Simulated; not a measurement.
**The self-interstitial N_i (6-fold void) in GaN (F-43m) at charge −3**

How does the lattice of GaN (F-43m) respond to N_i (6-fold void) at charge −3, and which states lie at the filling edge? The model is a cell of 54 host atoms with 1 N put in.

Calculated with an electronic-structure code; plane-wave PAW DFT, r2SCAN and HSE06; relaxation and single points of a defect supercell at fixed charge in a uniform background.

### 1. Set-up

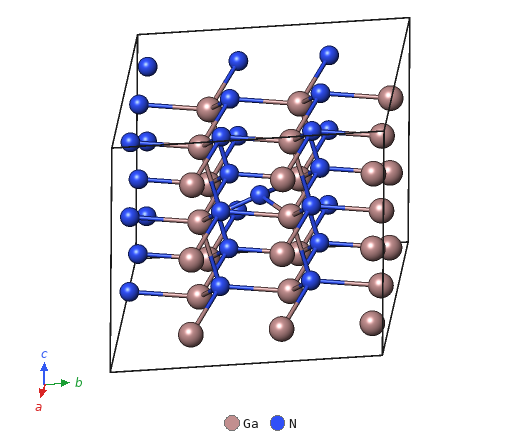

The starting structure, seen slightly off an axis (gallium pink, nitrogen blue). Bonds to atoms that aren't drawn are left out.

The cell holds 55 atoms: 27 Ga and 28 N. Its edges and angles: a = 9.542 Å, b = 9.542 Å, c = 9.542 Å, α = 60.0°, β = 60.0°, γ = 60.0°. It derives from GaN (space group F-43m). Nearest the centre at fractional (0.208, 0.875, 0.708): N55 at 0.00 Å, Ga35 at 1.86 Å, N6 at 1.86 Å, Ga5 at 1.86 Å, Ga23 at 1.86 Å, N18 at 1.86 Å, N36 at 1.86 Å, N34 at 2.92 Å. The cell carries charge −3.

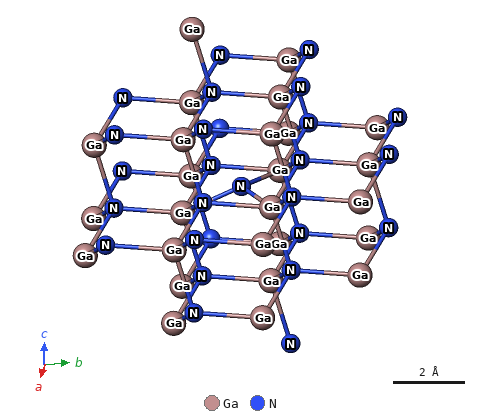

The atoms within 5 Å of the centre.

As a file:

```xyz
55
Lattice="0.0000 6.7473 6.7473 6.7473 0.0000 6.7473 6.7473 6.7473 0.0000" Properties=species:S:1:pos:R:3 pbc="T T T"
Ga    0.0000    0.0000    0.0000
N     1.1245    1.1245    1.1245
Ga    2.2491    2.2491    0.0000
N     3.3736    3.3736    1.1245
Ga    4.4982    4.4982    0.0000
N     5.6227    5.6227    1.1245
Ga    2.2491    0.0000    2.2491
N     3.3736    1.1245    3.3736
Ga    4.4981    2.2491    2.2491
N     5.6228    3.3736    3.3736
Ga    6.7473    4.4982    2.2491
N     7.8719    5.6227    3.3736
Ga    4.4982    0.0000    4.4982
N     5.6227    1.1245    5.6227
Ga    6.7473    2.2491    4.4982
N     7.8719    3.3736    5.6227
Ga    8.9964    4.4982    4.4982
N    10.1209    5.6227    5.6227
Ga    0.0000    2.2491    2.2491
N     1.1245    3.3736    3.3736
Ga    2.2491    4.4981    2.2491
N     3.3736    5.6228    3.3736
Ga    4.4982    6.7473    2.2491
N     5.6227    7.8719    3.3736
Ga    2.2491    2.2491    4.4981
N     3.3736    3.3736    5.6228
Ga    4.4981    4.4981    4.4981
N     5.6228    5.6228    5.6228
Ga    6.7473    6.7473    4.4981
N     7.8719    7.8719    5.6228
Ga    4.4982    2.2491    6.7473
N     5.6227    3.3736    7.8719
Ga    6.7473    4.4981    6.7473
N     7.8719    5.6228    7.8719
Ga    8.9964    6.7473    6.7473
N    10.1209    7.8719    7.8719
Ga    0.0000    4.4982    4.4982
N     1.1245    5.6227    5.6227
Ga    2.2491    6.7473    4.4982
N     3.3736    7.8719    5.6227
Ga    4.4982    8.9964    4.4982
N     5.6227   10.1209    5.6227
Ga    2.2491    4.4982    6.7473
N     3.3736    5.6227    7.8719
Ga    4.4981    6.7473    6.7473
N     5.6228    7.8719    7.8719
Ga    6.7473    8.9964    6.7473
N     7.8719   10.1209    7.8719
Ga    4.4982    4.4982    8.9964
N     5.6227    5.6227   10.1209
Ga    6.7473    6.7473    8.9964
N     7.8719    7.8719   10.1209
Ga    8.9964    8.9964    8.9964
N    10.1209   10.1209   10.1209
N    10.6832    6.1850    7.3095
```

Screening for the image-charge correction: ε∞ = 6.00, ε0 = 10.56, computed on the host (DFPT, PBEsol).

The cell's shortest repeat is 9.5 Å.

The run is spin-polarised, with the moment locked to 2 μB.

### 2. Relaxation, r2SCAN

Each atom starts 0.05 Å or so off its site in a random direction: a symmetric start keeps its symmetry, and would miss off-centre moves and Jahn–Teller distortions. Forces are taken on a 2×2×2 shifted mesh. The cell holds 3 electrons more than the neutral one, with a uniform background that keeps it neutral on the whole. The moment is locked at 2 μB to get this spin state; other moments, where tried, are runs of their own.

File qm3_M2.relax/input.yaml:

```yaml
crystal:
  lattice:
    - [0.0, 2.24909695, 2.24909695]
    - [2.24909695, 0.0, 2.24909695]
    - [2.24909695, 2.24909695, 0.0]
  atoms:
    - { symbol: Ga, position: [0.0, 0.0, 0.0] }
    - { symbol: "N", position: [0.25, 0.25, 0.25] }
  supercell: [3, 3, 3]
  defects:
    - { interstitial: { symbol: "N", position: [0.208333, 0.875, 0.708333] } }
total_charge: -3
basis:
  ecutwfc: 500
  xc_grid: 2
hamiltonian:
  xc: r2scan
  pseudopotentials: { kind: paw, paw: { folder: soft_1 } }
kpoints:
  mp_grid: { grid: [2, 2, 2], shift: [0.5, 0.5, 0.5] }
magnetization:
  spin_polarized: true
  initial_magnetization: 2
  spin_locking: { lock_magnetization: hard }
scf:
  occupations: { method: fixed }
  max_iter: 80
output:
  forces: true
  charged_corrections:
    epsilon: 6.0
    static_epsilon: 10.56
    defect_position: [0.208333, 0.875, 0.708333]
relax:
  f_tol: 0.02
  max_steps: 60
  random_displacement: { amplitude: 0.05, seed: 5463 }
checkpoint:
  write: "../qm3_M2.relax.run"
  compress: false
  write_wavefunctions: true
  write_every: 100000
```

Started as:

```bash
dft run input.yaml --threads 32 --pin off --max-ram 84787MiB --backend cuda --events-out ev --progress --plain --runs-dir out --max-vram 78GiB
```

Numbers of over 12 decimals in the logs are rounded to 6 here.

The log of the run:

```text
[... repeated set-up lines and file paths are left out, and long positions are rounded to six places ...]
Warning: This run holds its total moment fixed (magnetization.spin_locking.lock_magnetization: hard) and mixes its density by anderson or broyden (scf.mixing.algorithm, typed or taken by auto). [...]
Engine: dft, aarch64-unknown-linux-gnu
Pseudopotentials: kind: paw
Pseudopotential: Ga, paw, valence charge 13, recommended cutoff 500 eV (meta_gga), soft_1/Ga.paw
Pseudopotential: N, paw, valence charge 5, recommended cutoff 500 eV (meta_gga), soft_1/N.paw
Functional definition: r2SCAN
  parameter k0 = 0.174
  parameter k1 = 0.065
  parameter a1 = 4.9479
  exchange = r2scan_x(k0 = k0, k1 = k1, a1 = a1)
  correlation = r2scan_c
[...]
Crystal: 55 atoms, lattice volume = 614.353 Å³
Basis set: ecut = 500 eV, 15593 PW (Γ), exchange–correlation on 144×144×144 points (8 copies of the dense FFT grid, shifted against one another)
Bands: 303, of which v1, the nominal top of the filled ones, is band 247 counted from 1 (246 counted from 0)
Symmetry: 1 space group operations
k-points: 4 of 8 (time reversal used)
Non-local potential: Ga, projectors of the file, l = 0: 2, l = 1: 2, l = 2: 3, l = 3: 1
Non-local potential: N, projectors of the file, l = 0: 2, l = 1: 2, l = 2: 1
PAW form: soft (Blöchl's): semilocal exchange-correlation on the pseudo side does not see the compensation charge
PAW frozen core: Ga, regenerated for the run's functional (the file was generated under x = pbe(κ = 0.804, μ = 0.219515), c = pbe(β = 0.066725))
PAW frozen core: N, regenerated for the run's functional (the file was generated under x = pbe(κ = 0.804, μ = 0.219515), c = pbe(β = 0.066725))
PAW one-centre angular grid: Ga, 590 points (default); XC on 160 Gauss nodes
PAW one-centre angular grid: N, 302 points (default); XC on 160 Gauss nodes
Initial density: superposition of atomic densities (chi_scale 0.1, normalization cell, long waves kept (reshape's long-wave potential 0.23 eV rms))
Starting moments: Σ|m| = 2 μB on 55 of 55 sites
Initial wavefunctions: pseudopotential atomic-orbital guess
[...]
Functional: x = r2scan, c = r2scan; τ floored in thin density (d = 2e-4 eV/Å³)
SCF iter   1: F=—  HF=-113104.680779 eV  |Δ(HF+E_count)|=         —  Δρ=5.16e-2 (↑4.99e-2 ↓5.16e-2)  dr2=5.92e1  dr2_τ=2.09e0  dr2_m=3.68e-1  M=2.000 μB ∫|m|=2.011 μB  Hψ=6429
preconditioner: auto → Resta (q_TF=auto, 2.631 Å⁻¹)  ε∞=4.7  [insulator: Δε(μ)=0.055 eV  Ē_g=17.331 eV  n_scr=168 (ndim 8)  ℏωp=33.3 eV  f_vac=0.000  ε∞_Penn≈4.7]
spin=Collinear: Resta preconditioning applied to the charge; magnetization (m = ρ↑ − ρ↓) channel mixes plain (no charge-response kernel on spin).
SCF iter   2: F=—  HF=-113097.200480 eV  |Δ(HF+E_count)|=    7.48e0  Δρ=3.25e-2 (↑3.25e-2 ↓3.15e-2)  dr2=2.06e1  dr2_τ=9.87e-2  dr2_m=4.26e-2  M=2.000 μB ∫|m|=2.116 μB  Hψ=4142  κ⁻¹=1.0e0(r=1)
[...]
SCF iter  12: F=-113097.110025 eV  HF=-113097.110019 eV  |Δ(HF+E_count)|=   9.33e-6  Δρ=1.49e-5 (↑1.49e-5 ↓1.40e-5)  dr2=1.73e-6  dr2_τ=1.96e-8  dr2_m=2.43e-8  M=2.000 μB ∫|m|=2.155 μB  Hψ=6407
SCF 1 converged in 12 iterations: F = -113097.110025 eV  dr2 = 1.73e-6
  greatest PAW one-centre occupation: 0.995 electrons in one spin orbital (limit 2), on the Ga atom at site 34 (counted from 0), in its partial waves of l = 2
relax step   1: F+E_penalty+E_count = -113097.11002529 eV  Δ(F+E_penalty+E_count) = +0.000e0 eV  max|allowed force component| = 6.124e0 eV/Å  Δτ_max = 0.0000 Å  (12 SCF iters, dr2 threshold 1.00e-5 eV, accepted)
[... the SCF cycles and remarks between the steps are left out from here to the last step ...]
relax step   2: F+E_penalty+E_count = -113100.32815572 eV  Δ(F+E_penalty+E_count) = -3.218e0 eV  max|allowed force component| = 4.310e0 eV/Å  Δτ_max = 0.1602 Å  (8 SCF iters, dr2 threshold 1.00e-4 eV, accepted)
relax step   3: F+E_penalty+E_count = -113102.21703830 eV  Δ(F+E_penalty+E_count) = -1.889e0 eV  max|allowed force component| = 9.333e-1 eV/Å  Δτ_max = 0.1949 Å  (8 SCF iters, dr2 threshold 1.00e-4 eV, accepted)
relax step   4: F+E_penalty+E_count = -113102.59760734 eV  Δ(F+E_penalty+E_count) = -3.806e-1 eV  max|allowed force component| = 1.121e0 eV/Å  Δτ_max = 0.2000 Å  (8 SCF iters, dr2 threshold 5.44e-5 eV, accepted)
relax step   5: F+E_penalty+E_count = -113102.95973710 eV  Δ(F+E_penalty+E_count) = -3.621e-1 eV  max|allowed force component| = 1.146e0 eV/Å  Δτ_max = 0.1951 Å  (8 SCF iters, dr2 threshold 7.86e-5 eV, accepted)
relax step   6: F+E_penalty+E_count = -113103.33629900 eV  Δ(F+E_penalty+E_count) = -3.766e-1 eV  max|allowed force component| = 8.467e-1 eV/Å  Δτ_max = 0.1950 Å  (8 SCF iters, dr2 threshold 1.00e-4 eV, accepted)
relax step   7: F+E_penalty+E_count = -113103.67694557 eV  Δ(F+E_penalty+E_count) = -3.406e-1 eV  max|allowed force component| = 8.902e-1 eV/Å  Δτ_max = 0.2000 Å  (7 SCF iters, dr2 threshold 1.00e-4 eV, accepted)
relax step   8: F+E_penalty+E_count = -113103.76549731 eV  Δ(F+E_penalty+E_count) = -8.855e-2 eV  max|allowed force component| = 7.308e-1 eV/Å  Δτ_max = 0.1951 Å  (7 SCF iters, dr2 threshold 1.00e-4 eV, accepted)
relax step   9: F+E_penalty+E_count = -113103.82119299 eV  Δ(F+E_penalty+E_count) = -5.570e-2 eV  max|allowed force component| = 3.677e-1 eV/Å  Δτ_max = 0.0510 Å  (6 SCF iters, dr2 threshold 1.00e-4 eV, accepted)
relax step  10: F+E_penalty+E_count = -113103.82990450 eV  Δ(F+E_penalty+E_count) = -8.712e-3 eV  max|allowed force component| = 1.777e-1 eV/Å  Δτ_max = 0.0202 Å  (6 SCF iters, dr2 threshold 3.42e-5 eV, accepted)
relax step  11: F+E_penalty+E_count = -113103.83411768 eV  Δ(F+E_penalty+E_count) = -4.213e-3 eV  max|allowed force component| = 3.621e-2 eV/Å  Δτ_max = 0.0129 Å  (6 SCF iters, dr2 threshold 7.38e-6 eV, accepted)
[...]
relax step  12: F+E_penalty+E_count = -113103.83456435 eV  Δ(F+E_penalty+E_count) = -4.467e-4 eV  max|allowed force component| = 1.081e-2 eV/Å  Δτ_max = 0.0117 Å  (9 SCF iters, accepted)
[...]
SCF iter   2: F=-113103.834564 eV  HF=-113103.834564 eV  |Δ(HF+E_count)|=   1.72e-8  Δρ=9.84e-7 (↑9.41e-7 ↓9.84e-7)  dr2=1.28e-8  dr2_τ=1.15e-10  dr2_m=1.81e-11  M=2.000 μB ∫|m|=2.163 μB  Hψ=4437
SCF 13 converged in 2 iterations: F = -113103.834564 eV  dr2 = 1.28e-8
[...]
NSCF: frozen V_eff on 4 k-points
the band table was solved once a step of the walk had ended and its energy, with any forces and stress, was formed, with the checks that follow a solve (7767 applications of the Hamiltonian). They found nothing against the state; [...]
SCF converged after 2 iterations
Stability not checked: this state was not tested for a lower state beside it, because the mixer in use, unlike msr1, does not test its closes by its own steps (another_mixer; see scf.mixing.algorithm and scf.lower_state_search)
Magnetization: 2.0000 μB (248.0000 up, 246.0000 down)
Absolute magnetization: 2.1407 μB (∫|ρ↑−ρ↓|, with the PAW one-centre terms)
Spin contamination: 0.0077 ħ² per cell (⟨S²⟩ above its minimum at these occupations)
Per-site moments (μB) at R_I (Å): [(0.00209783, 0.766933), (0.018120, 0.795949), (0.00195436, 0.766910), [... 6 left out ...]
Free energy (F): -113103.834564 eV
Harris-Foulkes:  -113103.834564 eV  (|F-HF|=1.76e-8)
Internal energy: -113103.834564 eV  (E = F + TS)
E sigma→0 (E₀):  -113103.834564 eV
Fermi energy:    12.727612 (↑ 13.354486, ↓ 11.049809) eV
--- Per-component energies (eV) ---
  E_band       = -303.244061
  E_kinetic    = 6693.009052
  E_local      = -38243.841926  (includes V_loc(G=0)·N_el)
  E_nonlocal   = -1387.823892
  E_hartree    = 24284.230721
  E_xc         = -3226.341823
  E_vxc        = -3920.490421  (∫ρ·V_xc dr)
  E_paw        = -57949.659808  (= ΣΔE_a)
  E_vpaw       = -12226.931016  (= ΣTr[D̂ρ^β])
  E_aug_tail   = 0.000685  (compensation charges beyond the density's cutoff)
  E_vtau       = 214.372182  (kinetic-family band-sum trace: ∫τ·v_τ [+ j·A + Jᵃ·Aᵃ] dr)
  E_ewald      = -43254.946995
  E_core_change = -18.460579  (= ΣΔE_core)
  E_smearing   = -0.000000  (= −TS)
  E_closure    = -0.000000  (closes the sum)
  E_deformation_potential = -54.795941  (in the stress; not in F)
  Σ components = -113103.834564   (vs F -113103.834564, Δ=0.00e0)
--- Forces (eV/Å), atoms counted from 1 ---
  atom   1  Ga    -0.00071735    -0.00070265     0.00387422
  atom   2  N      0.00076189     0.00354449    -0.00216486
  [... 2 atoms left out ...]
  atom   5  Ga    -0.00088142     0.00318946    -0.01044121
  atom   6  N      0.00323060     0.00359344    -0.00507341
  [... 49 more lines of this table ...]
  max |Σ_I F_I| component: 1.90e-3 eV/Å
--- Charged-cell corrections in eV (Makov–Payne, q = -3.000 e, ε = 10.560) ---
  F (periodic)     = -113103.834564  (uncorrected; the corrections below are reported, never added to it)
  E_corr1          = +2.084814  (monopole, q²α_M/2εL)
  F Makov-Payne    = -113101.749751  (F + E_corr1; no measured alignment; for a localised charge, not one spread in a band: unchecked)
  no potential alignment in this run, which stands beside a crystal: run the host's input off dft write-host-input, and read the two finished runs by dft place-levels (neither reads a slab, a wire or a sheet, whose cell leaves a vacuum)
--- Band table (eV; the first three rows and the last of 8) ---
  k-point 0 ↑: bands = ["-7.3624", "-6.8904", "-6.6956", "-6.5936", "-6.5918", "-6.5220", "-6.4960", "-6.4955", "-6.4146", "-6.3993", [... rest cut ...]
  k-point 1 ↑: bands = ["-7.1850", "-6.9948", "-6.8127", "-6.7171", "-6.6571", "-6.5312", "-6.4413", "-6.4292", "-6.3889", "-6.3548", [... rest cut ...]
--- Relaxed structure (12 steps of the walk, 12 accepted, 0 SCFs on fresh bases) ---
  F+E_penalty+E_count = -113103.83456435 eV   max|allowed force component| = 1.081e-2 eV/Å
  atoms:
    - { symbol: Ga, position: [-0.006457, 0.000544, 0.008455] }
    - { symbol: N, position: [0.081976, 0.082323, 0.085820] }
    [... 2 atoms left out ...]
    - { symbol: Ga, position: [0.008049, 0.005404, 0.661288] }
    - { symbol: N, position: [0.064221, 0.099384, 0.770731] }
  [... 49 more lines of this table ...]
```

It took 22 s on 1 × NVIDIA GB200 with 32 threads of Arm Neoverse V2, shared host; peak memory 3.7 GiB.

Relaxation path:

```csv
step,energy less that of the first step (eV),largest force component (eV/Å)
1,0.0000,6.1243
2,-3.2181,4.3104
3,-5.1070,0.9333
4,-5.4876,1.1213
5,-5.8497,1.1463
6,-6.2263,0.8467
7,-6.5669,0.8902
8,-6.6555,0.7308
9,-6.7112,0.3677
10,-6.7199,0.1777
11,-6.7241,0.0362
12,-6.7245,0.0108
```

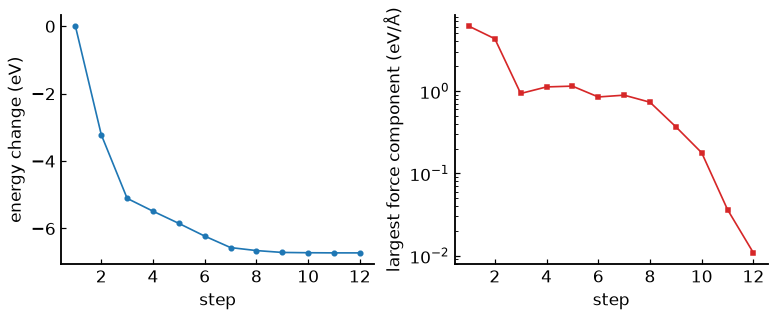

Energy and largest force along the relaxation.

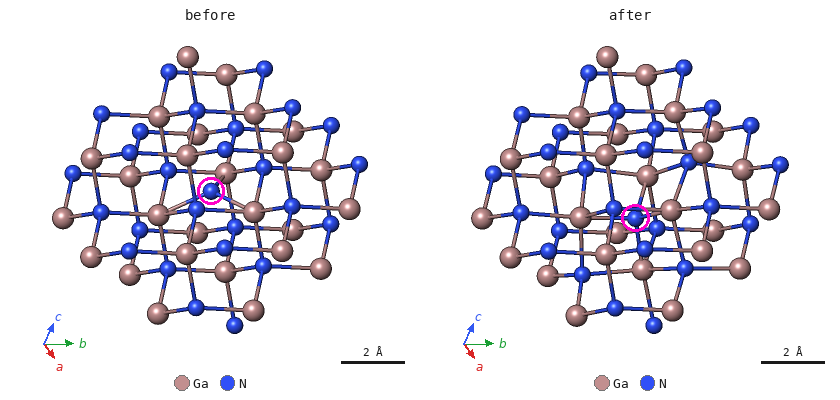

Before and after: the atoms that start within 5 Å of the centre. N55, which moves most, is ringed if it is among them.

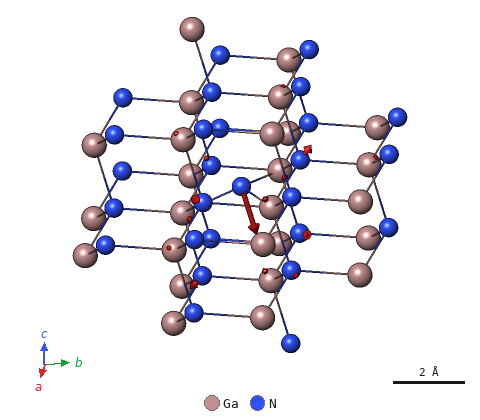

Displacements in the relaxation from the typed sites near the centre, exaggerated, the mean shift taken out; the longest in the cell stands for 0.96 Å.

The atoms that moved most (Å, from the sites as typed, ahead of the random displacement, the mean shift of all atoms taken out):

```
atom      dx      dy      dz  length
 N55  -0.552  -0.552   0.552   0.956
  N6   0.252   0.010  -0.010   0.252
 N36   0.010   0.251  -0.010   0.252
  N4   0.010  -0.231  -0.008   0.231
 N34  -0.230   0.010  -0.008   0.231
Ga21   0.018   0.017  -0.119   0.122
Ga23   0.002   0.002  -0.121   0.121
 N18   0.012   0.011  -0.106   0.107
```

The largest force component ends at 0.0108 eV/Å, within the tolerance of 0.02 eV/Å. The energy fell by 6.72 eV, counted from the randomly displaced start.

Neighbours of N55 at the end:

| atom | distance (Å) |
| --- | --- |
| Ga23 | 1.876 |
| Ga5 | 1.877 |
| Ga35 | 1.877 |
| Ga21 | 1.878 |
| N18 | 2.345 |
| N22 | 2.345 |
| N4 | 2.490 |
| N34 | 2.490 |
| N6 | 2.490 |
| N36 | 2.490 |

(Part 1 of 2 ends here.)

[Logs are printed without paths, hosts, clocks, repeated set-up lines and the standing remarks that a program may print on its own settings, such as how far it seeks lower states.]

[Hosts, paths, dates, database ids (printed as entryN), source tags and the programs' standing remarks are cut or masked in the printed files.]

[A defect's name tells the site on which it was built; relaxed atoms can leave that site.]

[For some hosts the program warned that the k-mesh of the response run may be too coarse for force constants and the static dielectric constant; such warnings are not shown here.]
